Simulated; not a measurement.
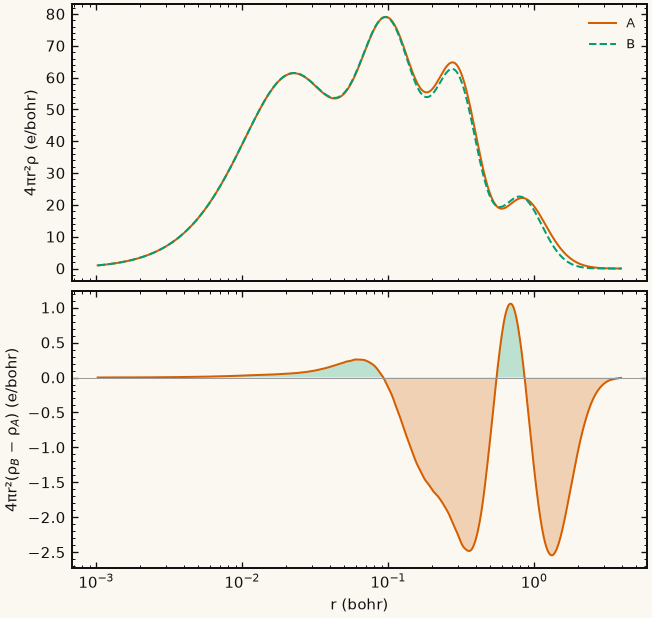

Two charge states of indium were computed: In³⁺ in [Kr] 4d10; In⁶⁺ in [Ar] 3d9 4s2 4p6 4d8 (high spin). Theory: non-relativistic Kohn-Sham, PBE, spin-polarised, spherical densities, point nucleus (computed with the in-house radial solver).

The plot shows both radial densities and the radial density of run B less that of run A; on the logarithmic r axis, areas aren't charges.

**Which run is A and which is B? Where does the charge move?**

A is In³⁺ in [Kr] 4d10; B is In⁶⁺ in [Ar] 3d9 4s2 4p6 4d8 (high spin). B holds 0.22 electrons more than A where the difference is positive (most at r = 0.69 bohr) and 3.2 electrons fewer where it is negative (most at r = 1.3 bohr), a net change of −3. The energy of B less that of A is 663.4 eV.

Of two timed runs behind this, the shorter took 0.32 s of wall time and the longer 0.33 s, on one thread (processor not recorded).
